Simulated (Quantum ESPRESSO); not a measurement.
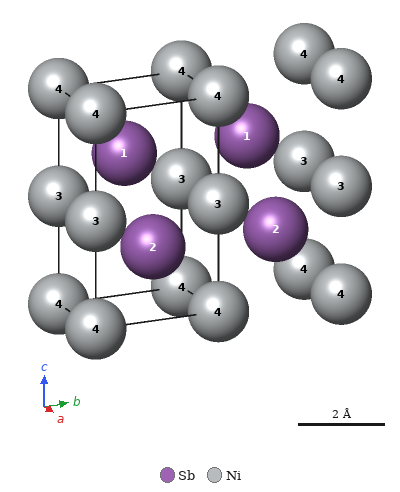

Fig. 1: The input geometry (spheres-only view of the cell of the calculation, repeated 1 × 2 × 1, seen slightly off an axis; atoms are numbered from 1 in the order of the input).

# Single-point calculation of NiSb (part 1 of 2)

- system: NiSb (P6₃/mmc, 4 atoms in the cell)
- method: Kohn-Sham DFT of a periodic cell, PBE, GBRV 1.5 PBE, spin-polarised (Quantum ESPRESSO 7.5)

The structure derives from an entry of the Crystallography Open Database.

Input
```
&CONTROL
  calculation = 'scf'
  prefix = 'pwscf'
  outdir = './tmp'
  pseudo_dir = './pseudo'
  tprnfor = .true.
  tstress = .true.
  disk_io = 'nowf'
/
&SYSTEM
  ibrav = 0
  nat = 4
  ntyp = 2
  ecutwfc = 45
  ecutrho = 360
  nbnd = 47
  occupations = 'smearing'
  smearing = 'fd'
  degauss = 0.00367493
  nspin = 2
  starting_magnetization(1) = 0
  starting_magnetization(2) = 0.0556
/
&ELECTRONS
  conv_thr = 8d-10
  electron_maxstep = 120
  mixing_beta = 0.3
/
ATOMIC_SPECIES
Sb   121.7600 sb_pbe_v1.4.uspp.F.UPF
Ni    58.6934 ni_pbe_v1.4.uspp.F.UPF
CELL_PARAMETERS angstrom
   3.9280000000    0.0000000000    0.0000000000
  -1.9640000000    3.4017477861    0.0000000000
   0.0000000000    0.0000000000    5.1200000000
ATOMIC_POSITIONS crystal
Sb     0.6666666667    0.3333333333    0.7500000000
Sb     0.3333333333    0.6666666667    0.2500000000
Ni     0.0000000000    0.0000000000    0.5000000000
Ni     0.0000000000    0.0000000000    0.0000000000
K_POINTS automatic
4 4 3 0 0 0
```

Command:
```bash
OMP_NUM_THREADS=1 pw.x -in pw.in > pw.out
```

Output
```
This program is part of the open-source Quantum ESPRESSO suite
     for quantum simulation of materials; please cite
         "P. Giannozzi et al., J. Phys.:Condens. Matter 21 395502 (2009);
         "P. Giannozzi et al., J. Phys.:Condens. Matter 29 465901 (2017);
         "P. Giannozzi et al., J. Chem. Phys. 152 154105 (2020);
          URL
     in publications or presentations arising from this work. More details at

     Message from routine setup:
     using ibrav=0 with symmetry is DISCOURAGED, use correct ibrav instead

     G-vector sticks info
     --------------------
     sticks:   dense  smooth     PW     G-vecs:    dense   smooth      PW
     Sum        1369     673    199                53231    18797    2981

     Using Slab Decomposition

     bravais-lattice index     =            0
     lattice parameter (alat)  =       7.4228  a.u.
     unit-cell volume          =     461.6790 (a.u.)^3
     number of atoms/cell      =            4
     number of atomic types    =            2
     number of electrons       =        66.00
     number of Kohn-Sham states=           47
     kinetic-energy cutoff     =      45.0000  Ry
     charge density cutoff     =     360.0000  Ry
     scf convergence threshold =      8.0E-10
     mixing beta               =       0.3000
     number of iterations used =            8  plain     mixing
     Exchange-correlation=  SLA  PW   PBX  PBC
                           (   1   4   3   4   0   0   0)

     celldm(1)=   7.422844  celldm(2)=   0.000000  celldm(3)=   0.000000
     celldm(4)=   0.000000  celldm(5)=   0.000000  celldm(6)=   0.000000

     crystal axes: (cart. coord. in units of alat)
               a(1) = (   1.000000   0.000000   0.000000 )
               a(2) = (  -0.500000   0.866025   0.000000 )
               a(3) = (   0.000000   0.000000   1.303462 )

     reciprocal axes: (cart. coord. in units 2 pi/alat)
               b(1) = (  1.000000  0.577350 -0.000000 )
               b(2) = (  0.000000  1.154701  0.000000 )
               b(3) = (  0.000000 -0.000000  0.767187 )

     PseudoPot. # 1 for Sb read from file:
     sb_pbe_v1.4.uspp.F.UPF
     Pseudo is Ultrasoft + core correction, Zval = 15.0
     Generated by new atomic code, or converted to UPF format
     Using radial grid of  891 points,  6 beta functions with:
                l(1) =   0
                l(2) =   0
                l(3) =   1
                l(4) =   1
                l(5) =   2
                l(6) =   2
     Q(r) pseudized with  8 coefficients,  rinner =    1.350   1.350   1.350
                                                       1.350   1.350

     PseudoPot. # 2 for Ni read from file:
     ni_pbe_v1.4.uspp.F.UPF
     Pseudo is Ultrasoft + core correction, Zval = 18.0
     Generated by new atomic code, or converted to UPF format
     Using radial grid of  865 points,  6 beta functions with:
                l(1) =   0
                l(2) =   0
                l(3) =   1
                l(4) =   1
                l(5) =   2
                l(6) =   2
     Q(r) pseudized with 10 coefficients,  rinner =    0.980   0.980   0.980
                                                       0.980   0.980

     atomic species   valence    mass     pseudopotential
     Sb               15.00   121.76000     Sb( 1.00)
     Ni               18.00    58.69340     Ni( 1.00)

     Starting magnetic structure
     atomic species   magnetization
     Sb              0.000
     Ni              0.056

     24 Sym. Ops., with inversion, found (12 have fractional translation)

   Cartesian axes

     site n.     atom                  positions (alat units)
         1        Sb     tau(   1) = (   0.5000000   0.2886751   0.9775967  )
         2        Sb     tau(   2) = (  -0.0000000   0.5773503   0.3258656  )
         3        Ni     tau(   3) = (   0.0000000   0.0000000   0.6517312  )
         4        Ni     tau(   4) = (   0.0000000   0.0000000   0.0000000  )

     number of k points=     8  Fermi-Dirac smearing, width (Ry)=  0.0037
                       cart. coord. in units 2pi/alat
        k(    1) = (   0.0000000   0.0000000   0.0000000), wk =   0.0208333
        k(    2) = (   0.0000000   0.0000000   0.2557292), wk =   0.0416667
        k(    3) = (   0.0000000   0.2886751   0.0000000), wk =   0.1250000
        k(    4) = (   0.0000000   0.2886751   0.2557292), wk =   0.2500000
        k(    5) = (   0.0000000  -0.5773503   0.0000000), wk =   0.0625000
        k(    6) = (   0.0000000  -0.5773503   0.2557292), wk =   0.1250000
        k(    7) = (   0.2500000   0.4330127   0.0000000), wk =   0.1250000
        k(    8) = (   0.2500000   0.4330127   0.2557292), wk =   0.2500000

     Dense  grid:    53231 G-vectors     FFT dimensions: (  45,  45,  60)

     Smooth grid:    18797 G-vectors     FFT dimensions: (  32,  32,  48)

     Check: negative core charge=   -0.000004
     Generating pointlists ...
     new r_m :   0.2735 (alat units)  2.0299 (a.u.) for type    1
     new r_m :   0.2688 (alat units)  1.9956 (a.u.) for type    2

     Initial potential from superposition of free atoms

     starting charge      60.0000, renormalised to      66.0000
     Starting wfcs are   44 randomized atomic wfcs +    3 random wfcs

     Self-consistent Calculation

     iteration #  1     ecut=    45.00 Ry     beta= 0.30
     Davidson diagonalization with overlap
     ethr =  1.00E-02,  avg # of iterations =  6.6

     total energy              =   -1027.57046715 Ry
     estimated scf accuracy    <      97.27081537 Ry

     total magnetization       =     0.32 Bohr mag/cell
     absolute magnetization    =     0.39 Bohr mag/cell

     iteration #  2     ecut=    45.00 Ry     beta= 0.30
     Davidson diagonalization with overlap
     ethr =  1.00E-02,  avg # of iterations =  3.0

     total energy              =   -1056.12005056 Ry
     estimated scf accuracy    <      32.22828925 Ry

     total magnetization       =     0.00 Bohr mag/cell
     absolute magnetization    =     0.10 Bohr mag/cell

     iteration #  3     ecut=    45.00 Ry     beta= 0.30
     Davidson diagonalization with overlap
     ethr =  1.00E-02,  avg # of iterations =  2.0

     total energy              =   -1054.81828574 Ry
     estimated scf accuracy    <       6.56699159 Ry

     total magnetization       =     0.09 Bohr mag/cell
     absolute magnetization    =     0.13 Bohr mag/cell

     iteration #  4     ecut=    45.00 Ry     beta= 0.30
     Davidson diagonalization with overlap
     ethr =  9.95E-03,  avg # of iterations =  2.1

     total energy              =   -1054.46315200 Ry
     estimated scf accuracy    <       7.15751039 Ry

     total magnetization       =     0.54 Bohr mag/cell
     absolute magnetization    =     0.63 Bohr mag/cell

     iteration #  5     ecut=    45.00 Ry     beta= 0.30
     Davidson diagonalization with overlap
     ethr =  9.95E-03,  avg # of iterations =  2.2

     total energy              =   -1056.19950176 Ry
     estimated scf accuracy    <       4.52095538 Ry

     total magnetization       =     0.05 Bohr mag/cell
     absolute magnetization    =     0.10 Bohr mag/cell

     iteration #  6     ecut=    45.00 Ry     beta= 0.30
     Davidson diagonalization with overlap
     ethr =  6.85E-03,  avg # of iterations =  1.2

     total energy              =   -1056.52161901 Ry
     estimated scf accuracy    <       0.15466732 Ry

     total magnetization       =     0.10 Bohr mag/cell
     absolute magnetization    =     0.18 Bohr mag/cell

     iteration #  7     ecut=    45.00 Ry     beta= 0.30
     Davidson diagonalization with overlap
     ethr =  2.34E-04,  avg # of iterations =  4.1

     total energy              =   -1056.52691800 Ry
     estimated scf accuracy    <       0.01901983 Ry

     total magnetization       =     0.07 Bohr mag/cell
     absolute magnetization    =     0.12 Bohr mag/cell

     iteration #  8     ecut=    45.00 Ry     beta= 0.30
     Davidson diagonalization with overlap
     ethr =  2.88E-05,  avg # of iterations =  5.1

     total energy              =   -1056.52255981 Ry
     estimated scf accuracy    <       0.05836729 Ry

     total magnetization       =     0.06 Bohr mag/cell
     absolute magnetization    =     0.09 Bohr mag/cell

     iteration #  9     ecut=    45.00 Ry     beta= 0.30
     Davidson diagonalization with overlap
     ethr =  2.88E-05,  avg # of iterations =  2.0

     total energy              =   -1056.53072924 Ry
     estimated scf accuracy    <       0.01721843 Ry

     total magnetization       =     0.01 Bohr mag/cell
     absolute magnetization    =     0.02 Bohr mag/cell

     iteration # 10     ecut=    45.00 Ry     beta= 0.30
     Davidson diagonalization with overlap
     ethr =  2.61E-05,  avg # of iterations =  2.4

     total energy              =   -1056.53339730 Ry
     estimated scf accuracy    <       0.00575232 Ry

     total magnetization       =     0.02 Bohr mag/cell
     absolute magnetization    =     0.04 Bohr mag/cell

     iteration # 11     ecut=    45.00 Ry     beta= 0.30
     Davidson diagonalization with overlap
     ethr =  8.72E-06,  avg # of iterations =  1.1

     total energy              =   -1056.53416413 Ry
     estimated scf accuracy    <       0.00024902 Ry

     total magnetization       =    -0.01 Bohr mag/cell
     absolute magnetization    =     0.01 Bohr mag/cell

     iteration # 12     ecut=    45.00 Ry     beta= 0.30
     Davidson diagonalization with overlap
     ethr =  3.77E-07,  avg # of iterations =  2.8

     total energy              =   -1056.53419414 Ry
     estimated scf accuracy    <       0.00014498 Ry

     total magnetization       =    -0.00 Bohr mag/cell
     absolute magnetization    =     0.00 Bohr mag/cell

     iteration # 13     ecut=    45.00 Ry     beta= 0.30
     Davidson diagonalization with overlap
     ethr =  2.20E-07,  avg # of iterations =  2.0

     total energy              =   -1056.53422678 Ry
     estimated scf accuracy    <       0.00008423 Ry

     total magnetization       =    -0.00 Bohr mag/cell
     absolute magnetization    =     0.00 Bohr mag/cell

     iteration # 14     ecut=    45.00 Ry     beta= 0.30
     Davidson diagonalization with overlap
     ethr =  1.28E-07,  avg # of iterations =  1.0

     total energy              =   -1056.53422788 Ry
     estimated scf accuracy    <       0.00001132 Ry

     total magnetization       =    -0.00 Bohr mag/cell
     absolute magnetization    =     0.00 Bohr mag/cell

     iteration # 15     ecut=    45.00 Ry     beta= 0.30
     Davidson diagonalization with overlap
     ethr =  1.71E-08,  avg # of iterations =  1.2

     total energy              =   -1056.53422906 Ry
     estimated scf accuracy    <       0.00000001 Ry

     total magnetization       =    -0.00 Bohr mag/cell
     absolute magnetization    =     0.00 Bohr mag/cell

     iteration # 16     ecut=    45.00 Ry     beta= 0.30
     Davidson diagonalization with overlap
     ethr =  1.56E-11,  avg # of iterations =  4.0

     total energy              =   -1056.53422908 Ry
     estimated scf accuracy    <          9.7E-09 Ry

     total magnetization       =    -0.00 Bohr mag/cell
     absolute magnetization    =     0.00 Bohr mag/cell

     iteration # 17     ecut=    45.00 Ry     beta= 0.30
     Davidson diagonalization with overlap
     ethr =  1.47E-11,  avg # of iterations =  2.0

     Magnetic moment per site  (integrated on atomic sphere of radius R)
     atom   1 (R=0.273)  charge= 11.9688  magn=  0.0000
     atom   2 (R=0.273)  charge= 11.9688  magn=  0.0000
     atom   3 (R=0.269)  charge= 16.9369  magn= -0.0000
     atom   4 (R=0.269)  charge= 16.9369  magn= -0.0000

     End of self-consistent calculation

 ------ SPIN UP ------------

          k = 0.0000 0.0000 0.0000 (  2331 PWs)   bands (ev):
```

Time and hardware: the PBE single point behind this (4 atoms in its input) needed 55 s on one thread of Arm Neoverse V2. The host was shared with other jobs, which can slow a run.
